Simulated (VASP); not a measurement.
# CdTe: electron bands under strain

CdTe (space group F4̄3m, No. 216), with a = 6.410 Å. Calculated in VASP with the LDA functional (8 × 8 × 8 k-points). Changes of the cell edges count from the unstrained cell. Each panel has its zero at its own valence-band top.

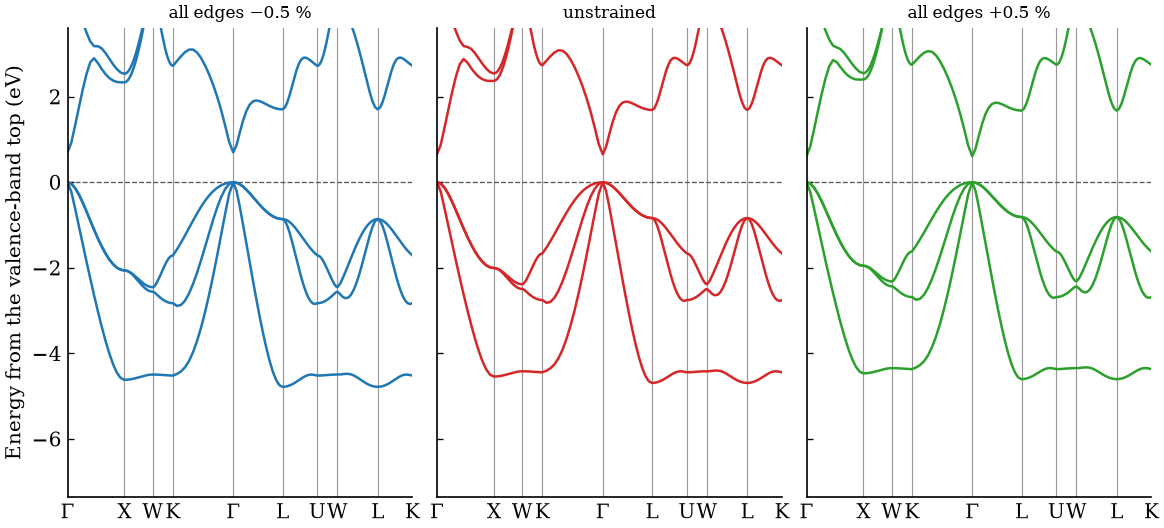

| cell | gap on the path (eV) | smallest vertical gap (eV) | valence top | conduction bottom |
| --- | --- | --- | --- | --- |
| all edges −0.5 % | 0.70 | 0.70 | Γ | Γ |
| unstrained | 0.65 | 0.65 | Γ | Γ |
| all edges +0.5 % | 0.61 | 0.61 | Γ | Γ |

The gap on this path is largest at all edges −0.5 %, 0.70 eV, and smallest at all edges +0.5 %, 0.61 eV. No spin–orbit coupling is included, which for Te changes the bands noticeably.

What the underlying runs cost (VASP, SCF and bands, LDA, CdTe, 2 atoms, k-mesh 8×8×8, cutoff 400 eV): 3 runs, 27 to 29 s each, on 4 MPI ranks of Intel Xeon Platinum 8488C (Sapphire Rapids), shared host.
